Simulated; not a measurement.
Related calculations, starting from SiO2 (P3_221).

```cif
data_structure
_symmetry_space_group_name_H-M 'P 1'
_symmetry_Int_Tables_number 1
_cell_length_a 4.9164
_cell_length_b 4.9164
_cell_length_c 5.4084
_cell_angle_alpha 90.000
_cell_angle_beta 90.000
_cell_angle_gamma 120.000
_cell_volume 113.21
loop_
_atom_site_label
_atom_site_type_symbol
_atom_site_fract_x
_atom_site_fract_y
_atom_site_fract_z
_atom_site_occupancy
Si1 Si 0.46973 0.00000 0.66667 1
Si2 Si 0.00000 0.46973 0.33333 1
Si3 Si 0.53027 0.53027 0.00000 1
O4 O 0.41354 0.26758 0.78558 1
O5 O 0.73242 0.14596 0.45225 1
O6 O 0.85404 0.58646 0.11891 1
O7 O 0.26758 0.41354 0.21442 1
O8 O 0.14596 0.73242 0.54775 1
O9 O 0.58646 0.85404 0.88109 1
```

The cell and positions come from the Crystallography Open Database and are kept as given unless a step says otherwise.

Gaps on one mesh (6×6×2 mesh, 472 empty bands, screening to 150 eV, PAW set soft_1 files) as the start is changed. Program: an electronic-structure code.

```csv
run,exact-exchange fraction,start gap (eV),G0W0 gap (eV)
PBE,0,5.993,8.944
PBE with 15 % exact exchange,0.15,7.545,9.559
PBE with 30 % exact exchange,0.3,9.120,10.094
PBE with 40 % exact exchange,0.4,10.180,10.413
PBE with 90 % exact exchange,0.9,15.581,11.696
```

**Question.** Fit the last column against the exact-exchange fraction by a straight line and predict the withheld run, PBE with 20 % exact exchange (exact-exchange fraction = 0.2). How good is the prediction?

Least squares: the means are x = 0.35 and y = 10.141 eV; Σ(x − x̄)(y − ȳ) = 1.407 and Σ(x − x̄)² = 0.47, so the slope is 2.993.

G0W0: 9.094 +2.9931 x eV, with an r.m.s. residual of 0.106 eV. It predicts 9.692 eV; the run gave 9.745 eV, a miss of +0.053 eV, 2 % of the range of the series. The prediction is good.

With all rows in place the slope between neighbours lies between +2.566 and +4.1, so the series is no line and its intercept is not to be trusted.

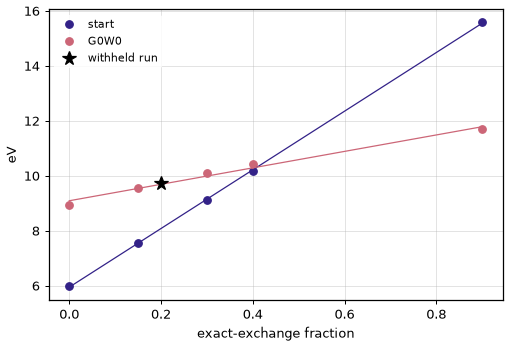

The fit and the withheld run.

The start's gap rises by 10.67 eV per unit and the G0W0 gap by 2.99 eV, 28 % of it: G0W0 removes part of the dependence on its start, not all.

Limits: not at the basis limit; coarse k mesh.

Wall times in the study that this comes from, which may hold more runs than are used here (G0W0, SiO2, 9 atoms, k-mesh 6×6×2, cutoff 420 eV, 472 empty bands, screening cutoff 150 eV, contour deformation), all on 1 × NVIDIA H100 80GB HBM3 (shared by up to 6 runs) with 3 threads of AMD EPYC 7R13 (Zen 3), shared host:

| level | runs | wall time |
| --- | --- | --- |
| PBE | 1 | 36 s |
| PBEh | 5 | 84 s to 2.2 min each |

[Paths, hosts, dates, memory and timing lines, banners, echoed tables and standing remarks are left out of the program output.]

[Logs are printed without paths, hosts, clocks, repeated set-up lines and the standing remarks that a program may print on its own settings, such as how far it seeks lower states.]

[Runs of the session that timed out or met a known fault of the program may be left out.]

[Cells called generated may have been cut or substituted from an entry of the Crystallography Open Database or the Materials Project.]

[Hosts, paths, dates, database ids (printed as entryN), source tags and the programs' standing remarks are cut or masked in the printed files.]
